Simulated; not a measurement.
# CaH2O2 (Portlandite): the dielectric response by several routes

Aim: the electronic dielectric constant of CaH2O2 (Portlandite) by perturbation theory, a sum over states and the RPA step of G0W0.

Main program and level: unnamed code; linear response on PBEsol, plane waves, PAW.

## Step 1: The structure

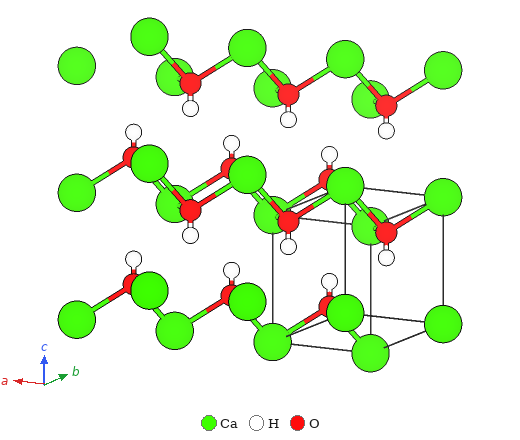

The cell as given, from a free direction (calcium green, hydrogen white, oxygen red). 3×1×2 cells are drawn. Bonds to atoms that aren't drawn are left out. Some periodic images of atoms are drawn too.

Geometry: measured cell, ions relaxed with PBEsol. The runs that relaxed it are not among those shown. The default PAW set here is soft_2. Its files were made with PBE.

## Step 2: Response to a homogeneous field

The response to a uniform field gives ε∞, a yardstick for the screening that GW builds on its mesh.

This step: dielectric response by perturbation theory, PBEsol, plane waves, PAW.

The input, input.yaml:

```yaml
crystal:
  lattice:
    - [3.589, 0.0, 0.0]
    - [-1.7945, 3.1081651742, 0.0]
    - [0.0, 0.0, 4.911]
  atoms:
    - { symbol: Ca, position: [0.0, 0.0, 0.0] }
    - { symbol: H, position: [0.3333333333, 0.6666666667, 0.5697504016] }
    - { symbol: H, position: [0.6666666667, 0.3333333333, 0.4302495984] }
    - { symbol: O, position: [0.3333333333, 0.6666666667, 0.7682643583] }
    - { symbol: O, position: [0.6666666667, 0.3333333333, 0.2317356417] }
kpoints:
  mp_grid: { grid: [6, 6, 4] }
hamiltonian:
  xc: pbesol
scf:
  occupations: { method: fixed }
dielectric: {}
```

The run is started by

```sh
$ dft run input.yaml --threads 3 --pin off --max-ram 92160MiB --backend cuda --events-out ev --progress --plain --runs-dir out --devices 1 --max-vram 13GiB
```

Numbers of over 12 decimals in the logs are rounded to 6 here.

Log:

```text
GPUs: using 1 of 1 available (devices: 1).
Engine: dft, x86_64-unknown-linux-gnu
Pseudopotentials: kind: paw
Pseudopotential: Ca, paw, valence charge 10, recommended cutoff 420 eV (normal), Ca.paw
Pseudopotential: H, paw, valence charge 1, recommended cutoff 420 eV (normal), H.paw
Pseudopotential: O, paw, valence charge 6, recommended cutoff 420 eV (normal), O.paw
Functional definition: PBEsol
  exchange = pbesol_x
  correlation = pbesol_c
device memory: the entry about to start is reckoned to put 1.1 GiB on a device that reports 37.3 GiB free (of which the cap on the GPU budget leaves the run 13.0 GiB)
GPU FFT provider: cuFFT
GPU libraries: cuBLAS 13.8.2, cuFFT 12.4.0, cuSOLVER 12.3.4
Crystal: 5 atoms, lattice volume = 54.783 Å³
Basis set: ecut = 420 eV, 1055 PW (Γ), exchange–correlation on 48×48×72 points (8 copies of the dense FFT grid, shifted against one another)
Bands: 17, of which v1, the nominal top of the filled ones, is band 12 counted from 1 (11 counted from 0)
Symmetry: 12 space group operations
k-points: 47 of 144 (irreducible under 2 space group operations, time reversal used)
Non-local potential: Ca, projectors of the file, l = 0: 3, l = 1: 2, l = 2: 2
Non-local potential: H, projectors of the file, l = 0: 2, l = 1: 1
Non-local potential: O, projectors of the file, l = 0: 2, l = 1: 2, l = 2: 1
PAW form: soft (Blöchl's): semilocal exchange-correlation on the pseudo side does not see the compensation charge
PAW frozen core: Ca, regenerated for the run's functional, and the local potential with it (the file was generated under x = pbe(κ = 0.804, μ = 0.219515), c = pbe(β = 0.066725))
PAW frozen core: O, regenerated for the run's functional, and the local potential with it (the file was generated under x = pbe(κ = 0.804, μ = 0.219515), c = pbe(β = 0.066725))
PAW one-centre angular grid: Ca, 110 points (default); XC on 64 Gauss nodes
PAW one-centre angular grid: H, 110 points (default); XC on 64 Gauss nodes
PAW one-centre angular grid: O, 110 points (default); XC on 64 Gauss nodes
Initial density: superposition of atomic densities (neutral atoms: chi_scale 0, normalization atom), corrected by the library's trained network
Initial wavefunctions: pseudopotential atomic-orbital guess
GPU buffer pool allocated for 20736 grid points (all kernels)
GPU transforms: local potential and band sums: pruned to the plane-wave sphere, on 24×24×36
Functional: x = pbesol(κ = 0.804, μ = 0.123457), c = pbesol(β = 0.046)
SCF iter   1: F=—  HF=-2951.268026 eV  |F-HF|=—  |Δ(HF+E_count)|=         —  Δρ=1.07e-2  dr2=5.05e-2  ethr=1.77e-3  ⟨swp⟩=4.4  Hψ=3977  notcnv=0  defer=99
preconditioner: auto → none  [insulator: Δε(μ)=3.911 eV  Ē_g=16.844 eV  n_scr=8 (ndim 8)  ℏωp=23.5 eV  f_vac=0.055  ε∞_Penn≈3.0]
SCF iter   2: F=—  HF=-2951.259540 eV  |F-HF|=—  |Δ(HF+E_count)|=   8.49e-3  Δρ=6.24e-3  dr2=1.53e-2  ethr=2.11e-4  ⟨swp⟩=2.1  Hψ=1634  notcnv=0  defer=139
SCF iter   3: F=—  HF=-2951.255017 eV  |F-HF|=—  |Δ(HF+E_count)|=   4.52e-3  Δρ=1.52e-3  dr2=5.86e-4  ethr=6.38e-5  ⟨swp⟩=2.3  Hψ=1199  notcnv=0  defer=141
SCF iter   4: F=—  HF=-2951.254887 eV  |F-HF|=—  |Δ(HF+E_count)|=   1.31e-4  Δρ=1.72e-4  dr2=2.43e-5  ethr=2.44e-6  ⟨swp⟩=3.0  Hψ=1521  notcnv=0  defer=139
SCF iter   5: F=—  HF=-2951.254856 eV  |F-HF|=—  |Δ(HF+E_count)|=   3.09e-5  Δρ=8.44e-5  dr2=2.51e-6  ethr=1.01e-7  ⟨swp⟩=2.6  Hψ=1309  notcnv=0  defer=79
SCF iter   6: F=—  HF=-2951.254921 eV  |F-HF|=—  |Δ(HF+E_count)|=   6.48e-5  Δρ=2.74e-5  dr2=2.31e-7  ethr=1.05e-8  ⟨swp⟩=2.1  Hψ=1097  notcnv=0  defer=72
SCF iter   7: F=—  HF=-2951.254921 eV  |F-HF|=—  |Δ(HF+E_count)|=   2.68e-7  Δρ=3.35e-6  dr2=3.74e-9  ethr=9.63e-10  ⟨swp⟩=2.4  Hψ=1207  notcnv=0  defer=72
SCF iter   8: F=—  HF=-2951.254921 eV  |F-HF|=—  |Δ(HF+E_count)|=   1.03e-8  Δρ=8.19e-7  dr2=2.09e-10  ethr=1.56e-11  ⟨swp⟩=2.8  Hψ=1421  notcnv=0  defer=72
SCF iter   9: F=-2951.254921 eV  HF=-2951.254921 eV  |F-HF|=2.73e-12  |Δ(HF+E_count)|=  4.05e-11  Δρ=1.35e-7  dr2=5.90e-12  ethr=1.00e-12  ⟨swp⟩=9.3  Hψ=4514  notcnv=0
SCF 1 converged in 9 iterations: F = -2951.254921 eV  dr2 = 5.90e-12
  greatest PAW one-centre occupation: 0.996 electrons in one spin orbital (limit 2), on the Ca atom at site 0 (counted from 0), in its partial waves of l = 0
the response reads at least the filled bands of the reference SCF and the lowest empty band at each k-point, and that SCF's band table does not vouch for those bands. The notice of the band table in this run's record says why
device memory: the entry about to start is reckoned to put 0.1 GiB on a device that reports 36.3 GiB free (of which the cap on the GPU budget leaves the run 13.0 GiB)
device memory: the entry about to start is reckoned to put 0.8 GiB on a device that reports 36.3 GiB free (of which the cap on the GPU budget leaves the run 13.0 GiB)
DFPT response loops at Γ: preconditioner auto → none (the input reference at scf.mixing.eps_inf says where Resta's filter doesn't serve); β = 0.50; Broyden in place of MSR1
── the response to a field inside a basis, on 6×6×4 k-points: an SCF that follows is theirs, and a resumed run solves both again ──
device memory: the entry about to start is reckoned to put 0.2 GiB on a device that reports 40.5 GiB free (of which the cap on the GPU budget leaves the run 13.0 GiB)
GPU FFT provider: cuFFT
GPU libraries: cuBLAS 13.8.2, cuFFT 12.4.0, cuSOLVER 12.3.4
Bands: 13, of which v1, the nominal top of the filled ones, is band 12 counted from 1 (11 counted from 0)
k-points: 42 of 144 (irreducible under 4 space group operations)
Initial density: handed on by an earlier stage of this run
Initial wavefunctions: pseudopotential atomic-orbital guess (no wavefunctions were taken with the density)
GPU buffer pool allocated for 20736 grid points (all kernels)
GPU transforms: band sums: pruned to the plane-wave sphere, on 24×24×36
Eigensolver: Dense (42 Hₖ)
SCF iter   1: F=—  HF=-2951.261772 eV  |F-HF|=—  |Δ(HF+E_count)|=         —  Δρ=6.79e-4  dr2=3.82e-5  ethr=1.00e-1
preconditioner: auto → none  [insulator: Δε(μ)=4.419 eV  Ē_g=15.317 eV  n_scr=8 (ndim 8)  ℏωp=23.5 eV  f_vac=0.048  ε∞_Penn≈3.4]
SCF iter   2: F=—  HF=-2951.261785 eV  |F-HF|=—  |Δ(HF+E_count)|=   1.31e-5  Δρ=3.14e-4  dr2=1.43e-5  ethr=1.59e-7
SCF iter   3: F=—  HF=-2951.261790 eV  |F-HF|=—  |Δ(HF+E_count)|=   5.10e-6  Δρ=1.58e-4  dr2=4.18e-6  ethr=5.96e-8
SCF iter   4: F=-2951.261791 eV  HF=-2951.261791 eV  |F-HF|=1.25e-8  |Δ(HF+E_count)|=   2.94e-7  Δρ=1.28e-5  dr2=2.79e-8  ethr=1.74e-8
SCF 1 converged in 4 iterations: F = -2951.261791 eV  dr2 = 2.79e-8
device memory: the entry about to start is reckoned to put 0.1 GiB on a device that reports 40.5 GiB free (of which the cap on the GPU budget leaves the run 13.0 GiB)
device memory: the entry about to start is reckoned to put 1.2 GiB on a device that reports 40.5 GiB free (of which the cap on the GPU budget leaves the run 12.9 GiB)
DFPT response loops at Γ: mixed as the last ones told, above
SCF converged after 9 iterations
Free energy (F): -2951.254921 eV
Harris-Foulkes:  -2951.254921 eV  (|F-HF|=2.73e-12)
Internal energy: -2951.254921 eV  (E = F + TS)
E sigma→0 (E₀):  -2951.254921 eV
Fermi energy:    2.783482 eV
--- Per-component energies (eV) ---
  E_band       = -206.912673
  E_kinetic    = 656.617102
  E_local      = -1672.109464  (includes V_loc(G=0)·N_el)
  E_nonlocal   = 164.699267
  E_hartree    = 581.474403
  E_xc         = -299.640973
  E_vxc        = -380.804426  (∫ρ·V_xc dr)
  E_paw        = -1143.166106  (= ΣΔE_a)
  E_vpaw       = -138.266451  (= ΣTr[D̂ρ^β])
  E_aug_tail   = 0.002513  (compensation charges beyond the density's cutoff)
  E_ewald      = -1239.321034
  E_core_change = 0.189370  (= ΣΔE_core)
  E_smearing   = -0.000000  (= −TS)
  E_closure    = 0.000000  (closes the sum)
  Σ components = -2951.254921   (vs F -2951.254921, Δ=0.00e0)
--- Band table (eV; the first three rows and the last of 47) ---
  k-point 0: bands = [... 8 lower, 1.6393, 1.6393, 2.7835, 2.7835, 6.8109, 10.3418, 10.7348, 10.7348, ... 1 higher]
  k-point 1: bands = [... 8 lower, 1.7048, 1.7048, 2.6948, 2.6948, 7.4546, 10.1414, 10.6531, 10.6531, ... 1 higher]
  k-point 2: bands = [... 8 lower, 1.7840, 1.7840, 2.5929, 2.5929, 8.3416, 9.9332, 10.5745, 10.5745, ... 1 higher]
  k-point 46: bands = [... 8 lower, 1.2597, 1.7383, 1.8751, 2.3742, 9.6152, 9.9318, 10.1144, 11.6844, ... 1 higher]
--- Dielectric response (ions clamped): 3 representative field directions + reference, inside a basis on a mesh of 144 k-points (Σ response iterations 18) ---
  ε∞ (high-frequency dielectric tensor):
        2.801503     0.000000     0.000000
        0.000000     2.801503    -0.000000
        0.000000    -0.000000     2.581922
  Born effective charges Z* (e; rows j = field, columns β = displacement):
    site 0:
         2.41156    0.00000    0.00000
         0.00000    2.41156   -0.00000
         0.00000   -0.00000    2.01552
    site 1:
         0.39500   -0.00000    0.00000
         0.00000    0.39500   -0.00000
         0.00000    0.00000    0.30199
    site 2:
         0.39500   -0.00000    0.00000
         0.00000    0.39500   -0.00000
         0.00000    0.00000    0.30199
    site 3:
        -1.60078   -0.00000   -0.00000
        -0.00000   -1.60078    0.00000
        -0.00000    0.00000   -1.30975
    site 4:
        -1.60078    0.00000   -0.00000
        -0.00000   -1.60078    0.00000
        -0.00000    0.00000   -1.30975
  Z* charge neutrality: 1.248e-3 e pre-enforcement
  solved inside a basis spanned on kpoints, on 6×6×4 k-points, its susceptibility summed on 10×10×6: ε∞ is read to err by 6.1e-3, Z* by 1.1e-2 e (field_mesh: kpoints solves on kpoints); Z* is corrected for what the basis lacks
```

Elapsed: 19 s, on 1 × NVIDIA H100 80GB HBM3 (shared by 6 runs) with 3 threads of AMD EPYC 7R13 (Zen 3), shared host; peak memory 1.2 GiB; 26 s of CPU time.

In the SCF lines HF is the Harris–Foulkes energy and dr2 the Hartree energy of the density residual, in eV; the loop may stop once dr2 is under the threshold and the program's other checks hold. Hψ counts applications of the Hamiltonian.

Numbers from this step:

```yaml
stated_error_of_eps_infinity: 0.0061
```

One over ε∞ averages 0.37, above the quarter of exact exchange in PBE0, which should therefore fall short.

High-frequency dielectric tensor:

```
2.80 0.00 0.00
0.00 2.80 0.00
0.00 0.00 2.58
```

Born effective charge (e), principal values of the symmetric part by kind of site:

```tsv
atom	atoms with these values	low	middle	high	mean
Ca1	1	2.02	2.41	2.41	2.28
H2	2	0.30	0.40	0.40	0.36
O4	2	-1.60	-1.60	-1.31	-1.50
```

In full for O4:

```
-1.60  0.00  0.00
 0.00 -1.60  0.00
 0.00  0.00 -1.31
```

## Step 3: Independent-particle spectrum

The independent-particle spectrum shows where the oscillator strength lies, before excitons and local fields.

This step: independent-particle optics on PBEsol, plane waves, PAW.

input.yaml, as its differences from that of step 2:

```diff
@@ -12,3 +12,3 @@
 kpoints:
-  mp_grid: { grid: [6, 6, 4] }
+  mp_grid: { grid: [12, 12, 6] }
 hamiltonian:
@@ -17,2 +17,4 @@
   occupations: { method: fixed }
-dielectric: {}
+  n_extra_bands: 37
+output:
+  optics: { e_range: [0, 25], de: 0.1, sigma: 0.2 }
```

Log:

```text
[...]
GPUs: using 1 of 1 available (devices: 1).
[...]
GPU FFT provider: cuFFT
GPU libraries: cuBLAS 13.8.2, cuFFT 12.4.0, cuSOLVER 12.3.4
Crystal: 5 atoms, lattice volume = 54.783 Å³
Basis set: ecut = 420 eV, 1055 PW (Γ)
Bands: 49, of which v1, the nominal top of the filled ones, is band 12 counted from 1 (11 counted from 0)
Symmetry: 12 space group operations
[...]
k-points: 100 of 864
[...]
GPU buffer pool allocated for 20736 grid points (all kernels)
[...]
SCF iter   1: F=—  HF=-2951.268670 eV  |F-HF|=—  |Δ(HF+E_count)|=         —  Δρ=9.88e-3  dr2=4.17e-2  ethr=1.77e-3  ⟨swp⟩=4.2  Hψ=18624  notcnv=0  defer=3074
[...]
SCF iter   9: F=-2951.255211 eV  HF=-2951.255211 eV  |F-HF|=0.00e0  |Δ(HF+E_count)|=  2.18e-11  Δρ=5.97e-8  dr2=2.10e-12  ethr=1.00e-12  ⟨swp⟩=13.1  Hψ=36230  notcnv=0
SCF 1 converged in 9 iterations: F = -2951.255211 eV  dr2 = 2.10e-12
[...]
Optics k sum: 0 of 100 k-points
Optics k sum: 5 of 100 k-points
[...]
Optics k sum: 100 of 100 k-points
[...]
SCF converged after 9 iterations
Free energy (F): -2951.255211 eV
[...]
Internal energy: -2951.255211 eV  (E = F + TS)
E sigma→0 (E₀):  -2951.255211 eV
Fermi energy:    2.783448 eV
[...]
--- Band table (eV; the first three rows and the last of 100) ---
  k-point 0: bands = [... 8 lower, 1.6393, 1.6393, 2.7834, 2.7834, 6.8109, 10.3418, 10.7348, 10.7348, ... 33 higher]
  k-point 1: bands = [... 8 lower, 1.6705, 1.6705, 2.7402, 2.7402, 7.1170, 10.2223, 10.6936, 10.6936, ... 33 higher]
  k-point 2: bands = [... 8 lower, 1.7420, 1.7420, 2.6458, 2.6458, 7.8448, 10.0623, 10.6135, 10.6135, ... 33 higher]
  k-point 99: bands = [... 8 lower, 1.6988, 1.6988, 1.7462, 1.9543, 10.6820, 10.6820, 10.9977, 11.6981, ... 33 higher]
```

Elapsed: 53 s, on 1 × NVIDIA H100 80GB HBM3 (shared by 6 runs) with 3 threads; peak memory 1.6 GiB.

This step gave:

- ε∞ without local fields (xx, yy, zz): 2.889, 2.889, 2.785
- electrons in the f-sum (xx, yy, zz): 16.16, 16.16, 17.16
- bands in the explicit sum (the static value is completed to all bands): 49

The sum gives ε∞ = 2.89 and 2.78 without local fields.

The ε₂ has structure finer than the step of the table below, so its rows give means over 1 eV, whole bins alone (the curve runs from 0 to 25 eV). Peaks (eV: height): xx=yy 7.5: 3.50, 10.8: 4.07; zz 8.3: 2.79, 11.5: 5.10, 15.6: 2.40, 23.5: 1.31.

Independent particles, no local fields, Gaussian width 0.2 eV. The ε₂ by photon energy; means over each step:

```tsv
photon energy (eV)	xx=yy	zz
3	0	0
4	0.243	0.00186
5	0.889	0.0662
6	1.26	0.377
7	2.67	1.07
8	2.86	2.22
9	1.45	1.72
10	2.39	3.14
11	3.16	4.60
12	1.33	3.28
13	1.19	1.13
14	0.947	1.16
15	0.932	1.61
16	0.771	1.75
17	0.836	1.35
18	0.777	0.746
19	0.801	0.567
20	0.691	0.468
21	0.596	0.629
22	0.686	0.670
23	0.747	1.07
24	0.888	1.23
```

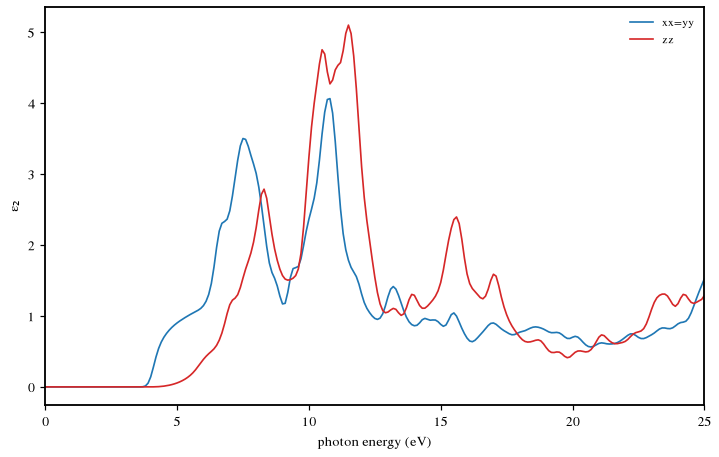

ε₂ against photon energy.

The loss function has structure finer than the step of the table below, so its rows give means over 2 eV, whole bins alone (the curve runs from 0 to 25 eV). Peaks (eV: height): xx=yy 8.4: 0.384, 12.2: 0.816, 13.7: 0.738, 15.8: 0.666, 17.2: 0.512; zz 12.9: 0.937, 17.9: 1.17, 24.4: 0.436.

Independent particles, no local fields, Gaussian width 0.2 eV. Table of loss function by photon energy; means over each step:

```tsv
photon energy (eV)	xx=yy	zz
2	0	0
4	0.0223	7.7e-4
6	0.0821	0.0264
8	0.255	0.115
10	0.199	0.125
12	0.603	0.404
14	0.599	0.544
16	0.515	0.524
18	0.471	0.936
20	0.449	0.466
22	0.328	0.320
24	0.291	0.388
```

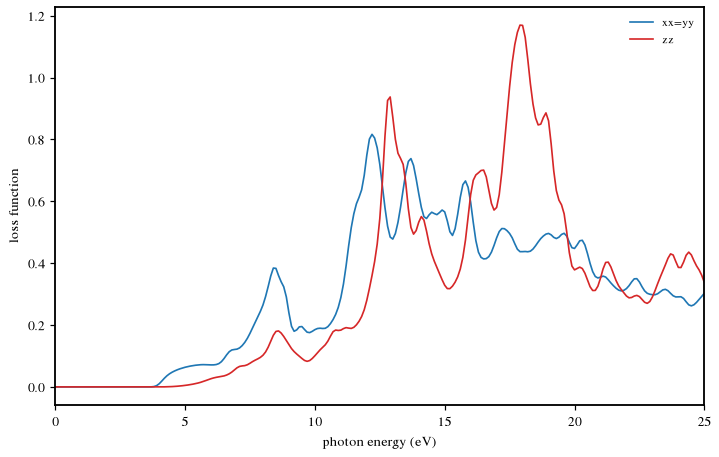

Loss function, plotted against photon energy.

Independent particles, no local fields, Gaussian width 0.2 eV. Table of ε₁ by photon energy:

```tsv
photon energy (eV)	xx=yy	zz
0	2.86	2.76
1	2.88	2.78
2	2.97	2.82
3	3.16	2.92
4	3.78	3.08
5	3.66	3.38
6	3.85	3.80
7	3.77	4.17
8	1.52	4.11
9	1.88	3.01
10	2.68	4.65
11	-0.103	2.09
12	0.181	-1.20
13	1.02	0.310
14	0.798	0.870
15	0.884	1.52
16	0.824	0.156
17	1.03	0.464
18	1.08	0.327
19	0.985	0.581
20	1.04	0.997
21	1.16	1.23
22	1.31	1.33
23	1.39	1.60
24	1.50	1.29
25	1.65	1.47
```

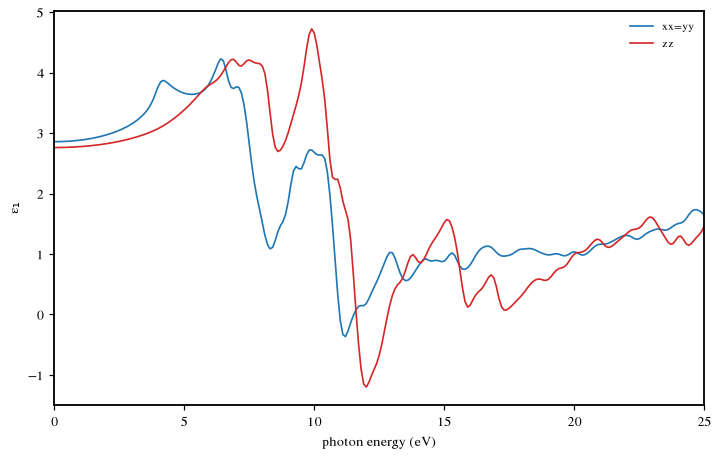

ε₁ against photon energy.

## Step 4: RPA screening from the G0W0 run

G0W0 replaces the xc potential by the self-energy, built once from these orbitals. Only a window of levels is corrected, while the sums run over the empty bands that the input names.

This step: G0W0 on PBEsol, plane waves, PAW.

input.yaml, the sections that differ from step 3:

```yaml
kpoints:
  mp_grid: { grid: [6, 6, 4] }
scf:
  occupations: { method: fixed }
gw:
  n_empty_bands: 351
  ecut_chi: 200.0
  qp_bands: [v2, c2]
  qp_kpoints: band_edges
  screening: { model: contour_deformation }
# crystal, hamiltonian: as in step 3
# output: removed
```

Log:

```text
GPUs: using 1 of 1 available (devices: 1).
[...]
GPU FFT provider: cuFFT
GPU libraries: cuBLAS 13.8.2, cuFFT 12.4.0, cuSOLVER 12.3.4
Crystal: 5 atoms, lattice volume = 54.783 Å³
Basis set: ecut = 420 eV, 1055 PW (Γ)
Bands: 17, of which v1, the nominal top of the filled ones, is band 12 counted from 1 (11 counted from 0)
Symmetry: 12 space group operations
[...]
k-points: 24 of 144
[...]
1    14     10.1415    -6.5831    -4.6697   -13.2978  0.8302    12.2402    12.1865  root
[...]
22    11      1.6215   -24.2683     4.2087   -18.2646  0.7637    -0.2304    -0.1736  root
    22    12      2.3638   -25.5060     4.2575   -19.4765  0.7659     0.5417     0.5917  root
    22    13     10.0368    -6.5703    -4.3984   -12.8303  0.8292    11.9430    11.8984  root
    22    14     10.1842    -7.9052    -4.3911   -14.1874  0.8236    12.1196    12.0753  root
[key lines of the parts left out:]
SCF converged after 7 iterations
Free energy (F): -2951.254972 eV
Fermi energy:    2.783506 eV
```

Run time: 59 s. Hardware: 1 × NVIDIA H100 80GB HBM3 (shared by 6 runs) with 3 threads; peak memory 1.7 GiB.

This step gave:

```
bands summed                                 : 363
RPA ε∞ on this mesh (eigenvalues)            : 2.458, 2.661, 2.661
plane waves in the screening matrix          : 329
G0W0 gap on the mesh                         : 6.698 eV
k of the valence top                         : 0, 0, 0
k of the conduction bottom                   : 0, 0, 0
starting gap on the mesh                     : 4.027 eV
least direct G0W0 gap on the computed points : 6.698 eV
```

The gap on the mesh goes from 4.03 eV to 6.70 eV, a correction of +2.67 eV. Between the two edge states, bare exchange in place of the xc potential would open the gap by 10.32 eV, and correlation takes back 7.65 eV.

Mean over the mesh in bins of 0.25 1/Å. Static inverse dielectric function, diagonal against length of q+G:

```tsv
length of q+G (Å⁻¹)	static inverse dielectric function, diagonal
0.33	0.400
1.01	0.511
1.76	0.659
2.50	0.782
3.26	0.862
4.25	0.918
5.01	0.945
5.75	0.964
6.50	0.978
7.19	0.986
```

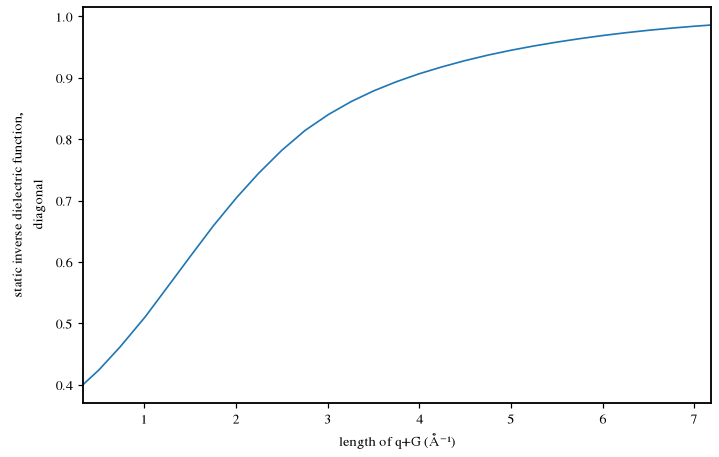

Static inverse dielectric function, diagonal against length of q+G.

## Step 5: The values together

Times are wall times on 1 × NVIDIA H100 80GB HBM3 (shared by 6 runs) with 3 threads of AMD EPYC 7R13 (Zen 3), shared host, good to a factor of about two.

```tsv
method	mesh	ε∞, low	middle	high	mean	time
perturbation theory (local fields and xc kernel)	6×6×4 (response on 144 points)	2.58	2.80	2.80	2.73	19 s
sum over states (no local fields)	12×12×6	2.78	2.89	2.89	2.85	53 s
RPA with local fields, on the GW mesh	6×6×4	2.46	2.66	2.66	2.59	59 s
```

## Step 6: Outcome

```
perturbation theory (local fields and xc kernel) : 2.58, 2.80, 2.80
sum over states (no local fields)                : 2.78, 2.89, 2.89
RPA with local fields, on the GW mesh            : 2.46, 2.66, 2.66
```

Mean Born effective charge: Ca1 2.28, H2 0.36, O4 -1.50 e. The most distinct maxima of the ε₂ (xx=yy) lie at 7.5 and 10.8 eV, the highest at 10.8 eV. The most distinct maxima of the loss function (xx=yy) lie at 8.4, 12.2, 13.7, 15.8 and 17.2 eV, the highest at 12.2 eV. The sum without local fields gives 2.85 in the mean against 2.73 by perturbation theory; local fields lower ε∞ and the xc kernel gives part of it back, though the sum also carries the error of its own mesh. The RPA values on the 6×6×4 mesh average 0.95 times those of perturbation theory (means 2.59 and 2.73). Without the xc kernel RPA should lie a little lower, as the mean does. PBEsol usually puts the gap too low, which tends to raise ε∞. Ions are clamped, so the lattice part of the static constant is not in these numbers.

[Paths, hosts, dates, memory and timing lines, banners, echoed tables and standing remarks are left out of the program output.]

[Logs are printed without paths, hosts, clocks, repeated set-up lines and the standing remarks that a program may print on its own settings, such as how far it seeks lower states.]

[Runs of the session that timed out or met a known fault of the program may be left out.]

[Cells called generated may have been cut or substituted from an entry of the Crystallography Open Database or the Materials Project.]

[Hosts, paths, dates, database ids (printed as entryN), source tags and the programs' standing remarks are cut or masked in the printed files.]
